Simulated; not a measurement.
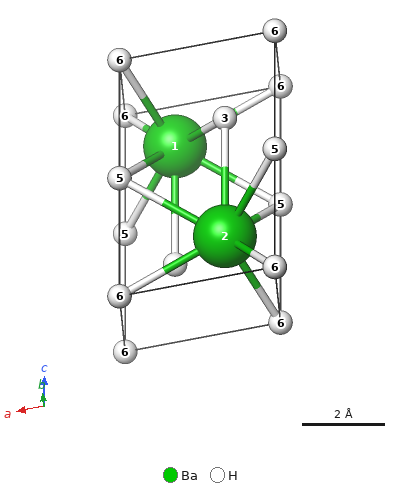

**Figure 1.** The starting structure (ball-and-stick view of the cell of the calculation, seen at an oblique angle; atoms are numbered from 1 in the order of the input).

# Geometry relaxation, with input and output: BaH$_{2}$

The run: geometry relaxation of BaH$_{2}$ (6 atoms in the cell). Method and program: DFT, PBE, plane waves, PAW, no spin polarisation.

The structure derives from a Materials Project entry. Figures and captions count atoms from 1; the log counts them from 0 in places.

Input:
```yaml
crystal:
  lattice:
    - [4.4620250523, 0.0, 0.0]
    - [-2.2310125262, 3.8642270477, 0.0]
    - [0.0, 0.0, 6.05529259]
  atoms:
    - { symbol: Ba, position: [0.66666667, 0.33333333, 0.75] }
    - { symbol: Ba, position: [0.33333333, 0.66666667, 0.25] }
    - { symbol: H, position: [0.33333333, 0.66666667, 0.75] }
    - { symbol: H, position: [0.66666667, 0.33333333, 0.25] }
    - { symbol: H, position: [0.0, 0.0, 0.5] }
    - { symbol: H, position: [0.0, 0.0, 0.0] }
basis:
  ecutwfc: 420
kpoints:
  mp_grid: { grid: [3, 3, 2] }
hamiltonian:
  xc: pbe
scf:
  occupations: { method: gaussian, width: 0.02 }
output:
  forces: true
  stress: true
  eigenvalues: true
relax:
  adjacent_minimum: "off"
  f_tol: 0.005
  max_steps: 80
  cell: { stress_tol: 0.05 }
```

Machine: 1 thread of Intel Xeon (Sapphire Rapids), 64 GiB of memory available, shared host.

Command:
```bash
dft run input.yaml --threads 1 --pin off --max-ram 2560MiB --backend cpu --events-out ev --progress --plain --runs-dir out
```

Output:
```
Engine: dft, x86_64-unknown-linux-gnu
Pseudopotentials: kind: paw
Pseudopotential: Ba, paw, valence charge 10, recommended cutoff 420 eV (normal), Ba.paw
Pseudopotential: H, paw, valence charge 1, recommended cutoff 420 eV (normal), H.paw
Functional definition: PBE
  parameter kappa = 0.804
  parameter beta = 0.06672455060314922
  exchange = pbe_x(kappa = kappa, mu = beta*pi^2/3)
  correlation = pbe_c(beta = beta)
Crystal: 6 atoms, lattice volume = 104.407 Å³
Basis set: ecut = 420 eV, 2055 PW (Γ), exchange–correlation on 60×60×90 points (8 copies of the dense FFT grid, shifted against one another)
Bands: 18, of which v1, the nominal top of the filled ones, is band 12 counted from 1 (11 counted from 0)
Symmetry: 24 space group operations
Space group: P63/mmc (ITA 194), of the structure as read, at distance tolerance 4.7e-5 Å
k-points: 6 of 18
Non-local potential: Ba, projectors of the file, l = 0: 3, l = 1: 2, l = 2: 2, l = 3: 2
Non-local potential: H, projectors of the file, l = 0: 2, l = 1: 1
PAW form: soft (Blöchl's): semilocal exchange-correlation on the pseudo side does not see the compensation charge
PAW one-centre angular grid: Ba, 194 points (default); XC on 64 Gauss nodes
PAW one-centre angular grid: H, 110 points (default); XC on 64 Gauss nodes
Initial density: superposition of atomic densities (neutral atoms: chi_scale 0, normalization atom), corrected by the library's trained network
Initial wavefunctions: pseudopotential atomic-orbital guess
Functional: x = pbe(κ = 0.804, μ = 0.2195149727645171), c = pbe(β = 0.06672455060314922)
SCF iter   1: F=—  HF=-11965.425173 eV  |F-HF|=—  |Δ(HF+E_count)|=         —  Δρ=1.76e-3  dr2=3.67e-3  ethr=1.77e-3  ⟨swp⟩=9.0  Hψ=729  notcnv=0
preconditioner: auto → Resta (q_TF=auto, 2.135 Å⁻¹)  ε∞=2.8  [insulator: Δε(μ)=1.796 eV  Ē_g=11.980 eV  σ=0.020 eV  W_gap=1.00  n_scr=22 (ndim 8)  ℏωp=16.3 eV  f_vac=0.000  D(μ)=0.00/eV (n_scr^D=0)  ε∞_Penn≈2.8]
SCF iter   2: F=—  HF=-11965.425904 eV  |F-HF|=—  |Δ(HF+E_count)|=   7.31e-4  Δρ=8.22e-4  dr2=7.43e-4  ethr=1.53e-5  ⟨swp⟩=2.0  Hψ=239  notcnv=0  defer=11
SCF iter   3: F=—  HF=-11965.426466 eV  |F-HF|=—  |Δ(HF+E_count)|=   5.62e-4  Δρ=2.04e-4  dr2=3.86e-5  ethr=3.09e-6  ⟨swp⟩=3.0  Hψ=194  notcnv=0  defer=11
SCF iter   4: F=—  HF=-11965.426506 eV  |F-HF|=—  |Δ(HF+E_count)|=   4.05e-5  Δρ=3.46e-5  dr2=1.40e-6  ethr=1.61e-7  ⟨swp⟩=2.0  Hψ=154  notcnv=0  defer=11
iter 5 did not close the SCF: its close was put off for the readings that it lacked (scf_convergence_deferred on its scf_iter line)
SCF iter   5: F=-11965.426508 eV  HF=-11965.426508 eV  |F-HF|=8.90e-8  |Δ(HF+E_count)|=   1.68e-6  Δρ=9.80e-6  dr2=7.01e-8  ethr=5.85e-9  ⟨swp⟩=2.0  Hψ=159  notcnv=0  defer=11
SCF iter   6: F=-11965.426508 eV  HF=-11965.426508 eV  |F-HF|=1.37e-9  |Δ(HF+E_count)|=   9.88e-8  Δρ=1.10e-6  dr2=1.33e-9  ethr=2.92e-10  ⟨swp⟩=7.7  Hψ=554  notcnv=0
SCF 1 converged in 6 iterations: F = -11965.426508 eV  dr2 = 1.33e-9
  greatest PAW one-centre occupation: 0.955 electrons in one spin orbital (limit 2), on the Ba atom at site 1 (counted from 0), in its partial waves of l = 0
relax step   1: F+E_penalty+E_count = -11965.42650799 eV  Δ(F+E_penalty+E_count) = +0.000e0 eV  max|allowed force component| = 2.624e-17 eV/Å  Δτ_max = 0.0000 Å  P = -0.274 GPa  Ω = 104.407 Å³  (6 SCF iters, dr2 threshold 1.00e-7 eV, accepted)
Crystal: 6 atoms, lattice volume = 103.215 Å³
Basis set: ecut = 420 eV, 2067 PW (Γ), exchange–correlation on 60×60×90 points (8 copies of the dense FFT grid, shifted against one another)
Initial density: handed on by an earlier stage of this run
Initial wavefunctions: those handed on with the density
iter 1 solved again at ethr=7.14e-6 eV; its pass at ethr=3.10e-3 eV (dr2=1.71e-3 eV) is discarded
SCF iter   1: F=—  HF=-11965.430355 eV  |F-HF|=—  |Δ(HF+E_count)|=         —  Δρ=1.20e-3  dr2=1.55e-3  ethr=7.14e-6  ⟨swp⟩=2.2  Hψ=847  notcnv=0
preconditioner: auto → Resta (q_TF=auto, 2.139 Å⁻¹)  ε∞=2.9  [insulator: Δε(μ)=1.741 eV  Ē_g=11.992 eV  σ=0.020 eV  W_gap=1.00  n_scr=22 (ndim 8)  ℏωp=16.3 eV  f_vac=0.000  D(μ)=0.00/eV (n_scr^D=0)  ε∞_Penn≈2.9]
SCF iter   2: F=—  HF=-11965.430087 eV  |F-HF|=—  |Δ(HF+E_count)|=   2.67e-4  Δρ=5.50e-4  dr2=3.45e-4  ethr=6.44e-6  ⟨swp⟩=2.0  Hψ=118  notcnv=0
SCF iter   3: F=—  HF=-11965.430081 eV  |F-HF|=—  |Δ(HF+E_count)|=   6.19e-6  Δρ=9.88e-5  dr2=8.59e-6  ethr=1.44e-6  ⟨swp⟩=2.0  Hψ=131  notcnv=0
SCF iter   4: F=-11965.430090 eV  HF=-11965.430089 eV  |F-HF|=6.78e-8  |Δ(HF+E_count)|=   8.52e-6  Δρ=1.18e-5  dr2=1.20e-7  ethr=2.50e-9  ⟨swp⟩=5.8  Hψ=590  notcnv=0
SCF 2 converged in 4 iterations: F = -11965.430090 eV  dr2 = 1.20e-7
relax step   2: F+E_penalty+E_count = -11965.43008954 eV  Δ(F+E_penalty+E_count) = -3.582e-3 eV  max|allowed force component| = 7.240e-17 eV/Å  Δτ_max = 0.0000 Å  P = +0.331 GPa  Ω = 103.215 Å³  energy of the carried Pulay correction = +4.938e-4 eV  (4 SCF iters, dr2 threshold 6.00e-7 eV, accepted)
Crystal: 6 atoms, lattice volume = 104.007 Å³
iter 1 solved again at ethr=1.08e-6 eV; its pass at ethr=3.10e-3 eV (dr2=2.58e-4 eV) is discarded
SCF iter   1: F=—  HF=-11965.430790 eV  |F-HF|=—  |Δ(HF+E_count)|=         —  Δρ=4.78e-4  dr2=2.70e-4  ethr=1.08e-6  ⟨swp⟩=2.0  Hψ=755  notcnv=0
preconditioner: auto → Resta (q_TF=auto, 2.137 Å⁻¹)  ε∞=2.8  [insulator: Δε(μ)=1.709 eV  Ē_g=11.985 eV  σ=0.020 eV  W_gap=1.00  n_scr=22 (ndim 8)  ℏωp=16.3 eV  f_vac=0.000  D(μ)=0.00/eV (n_scr^D=0)  ε∞_Penn≈2.8]
SCF iter   2: F=—  HF=-11965.430713 eV  |F-HF|=—  |Δ(HF+E_count)|=   7.69e-5  Δρ=1.84e-4  dr2=4.48e-5  ethr=1.08e-6  ⟨swp⟩=2.0  Hψ=124  notcnv=0
SCF iter   3: F=—  HF=-11965.430703 eV  |F-HF|=—  |Δ(HF+E_count)|=   1.01e-5  Δρ=3.00e-5  dr2=6.14e-7  ethr=1.87e-7  ⟨swp⟩=2.2  Hψ=139  notcnv=0
SCF iter   4: F=-11965.430704 eV  HF=-11965.430704 eV  |F-HF|=1.21e-8  |Δ(HF+E_count)|=   7.43e-7  Δρ=3.56e-6  dr2=1.20e-8  ethr=1.44e-9  ⟨swp⟩=6.5  Hψ=506  notcnv=0
SCF 3 converged in 4 iterations: F = -11965.430704 eV  dr2 = 1.20e-8
relax step   3: F+E_penalty+E_count = -11965.43070381 eV  Δ(F+E_penalty+E_count) = -6.143e-4 eV  max|allowed force component| = 3.561e-17 eV/Å  Δτ_max = 0.0000 Å  P = +0.051 GPa  Ω = 104.007 Å³  energy of the carried Pulay correction = +1.547e-4 eV  (4 SCF iters, dr2 threshold 3.45e-7 eV, accepted)
Crystal: 6 atoms, lattice volume = 104.212 Å³
Basis set: ecut = 420 eV, 2091 PW (Γ), exchange–correlation on 60×60×90 points (8 copies of the dense FFT grid, shifted against one another)
iter 1 solved again at ethr=5.23e-8 eV; its pass at ethr=3.10e-3 eV (dr2=1.26e-5 eV) is discarded
SCF iter   1: F=—  HF=-11965.430686 eV  |F-HF|=—  |Δ(HF+E_count)|=         —  Δρ=9.83e-5  dr2=1.18e-5  ethr=5.23e-8  ⟨swp⟩=3.5  Hψ=825  notcnv=0
preconditioner: auto → Resta (q_TF=auto, 2.136 Å⁻¹)  ε∞=2.8  [insulator: Δε(μ)=1.713 eV  Ē_g=11.983 eV  σ=0.020 eV  W_gap=1.00  n_scr=22 (ndim 8)  ℏωp=16.3 eV  f_vac=0.000  D(μ)=0.00/eV (n_scr^D=0)  ε∞_Penn≈2.8]
SCF iter   2: F=—  HF=-11965.430680 eV  |F-HF|=—  |Δ(HF+E_count)|=   5.99e-6  Δρ=4.34e-5  dr2=2.40e-6  ethr=4.90e-8  ⟨swp⟩=2.2  Hψ=126  notcnv=0
SCF iter   3: F=—  HF=-11965.430680 eV  |F-HF|=—  |Δ(HF+E_count)|=   1.13e-7  Δρ=8.47e-6  dr2=6.12e-8  ethr=1.00e-8  ⟨swp⟩=2.8  Hψ=169  notcnv=0
SCF iter   4: F=-11965.430680 eV  HF=-11965.430680 eV  |F-HF|=4.71e-10  |Δ(HF+E_count)|=   4.61e-8  Δρ=7.70e-7  dr2=5.10e-10  ethr=9.01e-11  ⟨swp⟩=6.2  Hψ=467  notcnv=0
SCF 4 converged in 4 iterations: F = -11965.430680 eV  dr2 = 5.10e-10
relax step   4: F+E_penalty+E_count = -11965.43067999 eV  Δ(F+E_penalty+E_count) = +2.382e-5 eV  max|allowed force component| = 6.399e-17 eV/Å  Δτ_max = 0.0000 Å  P = +0.003 GPa  Ω = 104.212 Å³  energy of the carried Pulay correction = +6.602e-5 eV  (4 SCF iters, dr2 threshold 2.16e-8 eV, accepted)
Initial wavefunctions: pseudopotential atomic-orbital guess (no wavefunctions were taken with the density)
iter 1 solved again at ethr=2.30e-7 eV; its pass at ethr=3.10e-3 eV (dr2=5.53e-5 eV) is discarded
SCF iter   1: F=—  HF=-11965.430570 eV  |F-HF|=—  |Δ(HF+E_count)|=         —  Δρ=7.72e-5  dr2=1.96e-7  ethr=2.30e-7  ⟨swp⟩=3.2  Hψ=1032  notcnv=0
preconditioner: auto → Resta (q_TF=auto, 2.136 Å⁻¹)  ε∞=2.8  [insulator: Δε(μ)=1.714 eV  Ē_g=11.982 eV  σ=0.020 eV  W_gap=1.00  n_scr=22 (ndim 8)  ℏωp=16.3 eV  f_vac=0.000  D(μ)=0.00/eV (n_scr^D=0)  ε∞_Penn≈2.8]
SCF iter   2: F=—  HF=-11965.430639 eV  |F-HF|=—  |Δ(HF+E_count)|=   6.94e-5  Δρ=3.92e-5  dr2=5.19e-8  ethr=8.18e-10  ⟨swp⟩=2.0  Hψ=180  notcnv=0
SCF iter   3: F=—  HF=-11965.430665 eV  |F-HF|=—  |Δ(HF+E_count)|=   2.51e-5  Δρ=4.99e-7  dr2=7.00e-11  ethr=2.16e-10  ⟨swp⟩=2.0  Hψ=168  notcnv=0
SCF iter   4: F=-11965.430665 eV  HF=-11965.430665 eV  |F-HF|=5.28e-10  |Δ(HF+E_count)|=  9.59e-10  Δρ=2.23e-7  dr2=9.11e-12  ethr=1.00e-12  ⟨swp⟩=5.8  Hψ=456  notcnv=0
SCF 5 converged in 4 iterations: F = -11965.430665 eV  dr2 = 9.11e-12
relax step   5: F+E_penalty+E_count = -11965.43066453 eV  Δ(F+E_penalty+E_count) = +1.546e-5 eV  max|allowed force component| = 5.554e-17 eV/Å  Δτ_max = 0.0000 Å  P = +0.003 GPa  Ω = 104.212 Å³  stress off target by 2.69e-2 GPa  SCF on the basis re-selected at this cell (its energy is not comparable with the rows above)  (4 SCF iters)
```

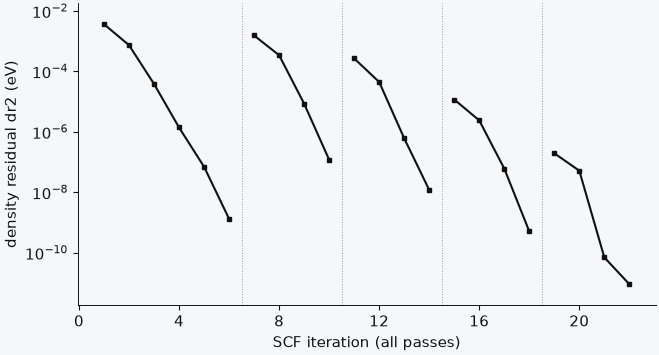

**Figure 2.** Convergence of the self-consistent field: density residual dr2 against the SCF iteration. The dotted lines part the SCF passes of the relaxation: geometry steps, rejected trials and re-solves on a re-selected basis. The 5 passes take 4 to 6 iterations each, 22 in all.

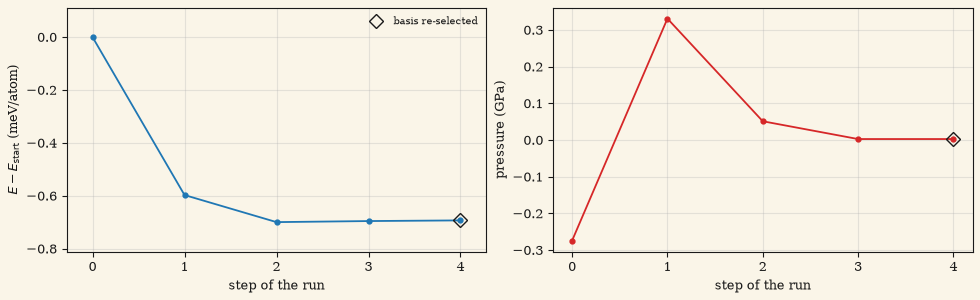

**Figure 3.** Progress of the relaxation, step by step (the first geometry is step 0 here and step 1 in the log).

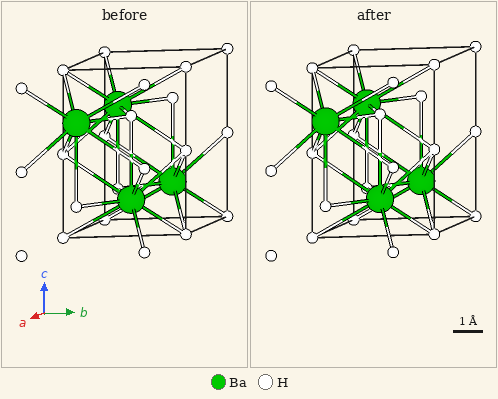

**Figure 4.** Before (left) and after (right) the relaxation, at one scale (ball-and-stick view of the cell of the calculation, repeated 2 × 1 × 1, seen slightly off an axis). The energy falls by 0.7 meV per atom in 3 geometry steps. All forces vanish by symmetry, so only the cell relaxes. The pressure goes from −0.27 to 0.00 GPa. No atom moves by more than 0.005 Å relative to the cell. The volume changes by −0.2 %, with a = b 4.462 → 4.431 Å (−0.7 %), c 6.055 → 6.129 Å (+1.2 %). Among the contacts that change: Ba1–H4 3.028 → 3.065 Å, Ba1–H3 2.576 → 2.558 Å, Ba1–H5 2.988 → 2.982 Å. The space group stays P6_3/mmc (No. 194). A last SCF at the same geometry on a re-selected plane-wave basis shifts the energy by +0.0 meV per atom. (Atoms are counted from 1 in the order of the input.)

```
basis re-selected at this cell: Δ(F+E_penalty+E_count) = +1.546e-5 eV, ΔP = +0.000 GPa vs the last step (what re-selecting the basis moved, of the pressure what is left beyond the Pulay correction that the steps carried, after the strain that the cell walked since its last selection, with what the two solves' SCF thresholds leave and, on support functions, any second-order correction that the steps lacked; it is no measure of the basis error at this ecutwfc). This SCF's stress stands 2.69e-2 GPa from its target on what of the cell is left free (relax.cell.stress_tol is 5.00e-2 GPa) and its largest allowed force component is 5.55e-17 eV/Å (relax.f_tol is 5.00e-3 eV/Å): within both
SCF converged after 4 iterations
Free energy (F): -11965.430665 eV
Harris-Foulkes:  -11965.430665 eV  (|F-HF|=5.28e-10)
Internal energy: -11965.430665 eV  (E = F + TS)
E sigma→0 (E₀):  -11965.430665 eV
Fermi energy:    7.012588 eV
--- Per-component energies (eV) ---
  E_band       = -119.550175
  E_kinetic    = 390.337847
  E_local      = -595.092212  (includes V_loc(G=0)·N_el)
  E_nonlocal   = 119.022353
  E_hartree    = 179.492148
  E_xc         = -373.184401
  E_vxc        = -319.062383  (∫ρ·V_xc dr)
  E_paw        = -10453.367672  (= ΣΔE_a)
  E_vpaw       = -73.735452  (= ΣTr[D̂ρ^β])
  E_aug_tail   = -0.004585  (compensation charges beyond the density's cutoff)
  E_ewald      = -1232.634142
  E_smearing   = -0.000000  (= −TS)
  E_closure    = -0.000000  (closes the sum)
  Σ components = -11965.430665   (vs F -11965.430665, Δ=0.00e0)
--- Forces (eV/Å), atoms counted from 1 ---
  atom   1  Ba    -0.00000000     0.00000000    -0.00000000
  atom   2  Ba     0.00000000    -0.00000000     0.00000000
  atom   3  H     -0.00000000     0.00000000    -0.00000000
  atom   4  H      0.00000000    -0.00000000     0.00000000
  atom   5  H     -0.00000000     0.00000000     0.00000000
  atom   6  H     -0.00000000     0.00000000    -0.00000000
  max |Σ_I F_I| component: 1.85e-17 eV/Å
--- Stress (GPa, compression-positive) ---
       -0.009267      -0.000000       0.000000
       -0.000000      -0.009267       0.000000
        0.000000       0.000000       0.026930
  P = ⅓ Tr σ = 0.0028 GPa (0.028 kbar)
--- Band table (eV; the first three rows and the last of 6) ---
  k-point 0: bands = ["-20.7787", "-20.6132", "-6.6246", "-5.7879", "-5.7879", "-5.5611", "-5.5611", "-5.5438", "1.9974", "3.3307", "5.6545", "6.1556", "9.1443", "9.1443", "10.1248", "10.1248", "10.1466", "10.1466"]
  k-point 1: bands = ["-20.6969", "-20.6969", "-6.1371", "-6.1371", "-5.6758", "-5.6758", "-5.6758", "-5.6758", "2.9990", "2.9990", "5.6838", "5.6838", "9.0409", "9.0409", "9.0409", "9.0409", "10.2349", "10.2349"]
  k-point 2: bands = ["-20.7174", "-20.6221", "-6.3591", "-6.1992", "-5.9565", "-5.9189", "-5.7439", "-5.5748", "3.4083", "3.9461", "4.6814", "4.8603", "9.1557", "9.6276", "9.7670", "10.7899", "11.1826", "11.5817"]
  k-point 5: bands = ["-20.6562", "-20.6562", "-6.4576", "-6.4576", "-5.9916", "-5.9916", "-5.6262", "-5.6262", "4.4811", "4.4811", "4.7116", "4.7116", "7.8699", "7.8699", "10.6420", "10.6420", "11.2578", "11.2578"]
--- Relaxed structure (4 steps of the walk, 4 accepted, 1 SCFs on fresh bases) ---
  F+E_penalty+E_count = -11965.43066453 eV   max|allowed force component| = 5.554e-17 eV/Å   (the final SCF, on the basis selected at the relaxed cell)
  cell:  # Å, volume = 104.2115 Å³
    - [4.4308877793927985, 2.8666105572519506e-11, 0.0]
    - [-2.2154438897212247, 3.8372613782578497, 0.0]
    - [0.0, 0.0, 6.129196965368164]
  atoms:
    - { symbol: Ba, position: [0.6666666666666666, 0.33333333333333326, 0.7500000000000001] }
    - { symbol: Ba, position: [0.33333333333333326, 0.6666666666666666, 0.25000000000000006] }
    - { symbol: H, position: [0.33333333333333326, 0.6666666666666666, 0.7500000000000001] }
    - { symbol: H, position: [0.6666666666666666, 0.33333333333333326, 0.25000000000000006] }
    - { symbol: H, position: [9.178152970000591e-36, 1.9555269490705813e-35, 0.5000000000000001] }
    - { symbol: H, position: [-8.896810290906326e-37, 1.0210273450941939e-35, 9.718417159398109e-36] }
```

Trajectory as extended XYZ (Å, eV, eV/Å), 5 frames, from step=1 to step=5:
```
6
Lattice="4.4620 0.0000 0.0000 -2.2310 3.8642 0.0000 0.0000 0.0000 6.0553" Properties=species:S:1:pos:R:3:forces:R:3 step=1 energy=-11965.42651 pressure_GPa=-0.27
Ba    2.2310    1.2881    4.5415    0.0000   0.0000   0.0000
Ba    0.0000    2.5762    1.5138    0.0000   0.0000   0.0000
H     0.0000    2.5762    4.5415    0.0000   0.0000   0.0000
H     2.2310    1.2881    1.5138    0.0000   0.0000   0.0000
H     0.0000    0.0000    3.0276    0.0000   0.0000   0.0000
H     0.0000    0.0000    0.0000    0.0000   0.0000   0.0000
6
Lattice="4.4176 0.0000 0.0000 -2.2088 3.8257 0.0000 0.0000 0.0000 6.1072" Properties=species:S:1:pos:R:3:forces:R:3 step=2 energy=-11965.43009 pressure_GPa=0.33
Ba    2.2088    1.2752    4.5804    0.0000   0.0000   0.0000
Ba    0.0000    2.5505    1.5268    0.0000   0.0000   0.0000
H     0.0000    2.5505    4.5804    0.0000   0.0000   0.0000
H     2.2088    1.2752    1.5268    0.0000   0.0000   0.0000
H     0.0000    0.0000    3.0536    0.0000   0.0000   0.0000
H     0.0000    0.0000    0.0000    0.0000   0.0000   0.0000
6
Lattice="4.4304 0.0000 0.0000 -2.2152 3.8368 0.0000 0.0000 0.0000 6.1186" Properties=species:S:1:pos:R:3:forces:R:3 step=3 energy=-11965.43070 pressure_GPa=0.05
Ba    2.2152    1.2789    4.5890    0.0000   0.0000   0.0000
Ba    0.0000    2.5579    1.5297    0.0000   0.0000   0.0000
H     0.0000    2.5579    4.5890    0.0000   0.0000   0.0000
H     2.2152    1.2789    1.5297    0.0000   0.0000   0.0000
H     0.0000    0.0000    3.0593    0.0000   0.0000   0.0000
H     0.0000    0.0000    0.0000    0.0000   0.0000   0.0000
6
Lattice="4.4309 0.0000 0.0000 -2.2154 3.8373 0.0000 0.0000 0.0000 6.1292" Properties=species:S:1:pos:R:3:forces:R:3 step=4 energy=-11965.43068 pressure_GPa=0.00
Ba    2.2154    1.2791    4.5969    0.0000   0.0000   0.0000
Ba    0.0000    2.5582    1.5323    0.0000   0.0000   0.0000
H     0.0000    2.5582    4.5969    0.0000   0.0000   0.0000
H     2.2154    1.2791    1.5323    0.0000   0.0000   0.0000
H     0.0000    0.0000    3.0646    0.0000   0.0000   0.0000
H     0.0000    0.0000    0.0000    0.0000   0.0000   0.0000
6
Lattice="4.4309 0.0000 0.0000 -2.2154 3.8373 0.0000 0.0000 0.0000 6.1292" Properties=species:S:1:pos:R:3:forces:R:3 step=5 energy=-11965.43066 pressure_GPa=0.00
Ba    2.2154    1.2791    4.5969    0.0000   0.0000   0.0000
Ba    0.0000    2.5582    1.5323    0.0000   0.0000   0.0000
H     0.0000    2.5582    4.5969    0.0000   0.0000   0.0000
H     2.2154    1.2791    1.5323    0.0000   0.0000   0.0000
H     0.0000    0.0000    3.0646    0.0000   0.0000   0.0000
H     0.0000    0.0000    0.0000    0.0000   0.0000   0.0000
```

Summary:

- outcome: converged
- space group (tolerance 0.01 Å): P6₃/mmc (194)
- electrons treated: 24
- free energy: −11965.4307 eV
- Fermi energy: 7.013 eV
- gap on the k-point mesh: 1.71 eV
- pressure: 0.00 GPa
- final volume: 104.21 Å³
- largest force (length of the vector) at the end: under 0.001 eV/Å
- final cell: a = 4.431 Å, b = 4.431 Å, c = 6.129 Å, α = 90.00°, β = 90.00°, γ = 120.00°
- wall time: 4.2 s
- peak memory: 0.36 GiB

Notes:

These settings are looser than, or depart from, a standard set-up, so the numbers are not reference values for this system.
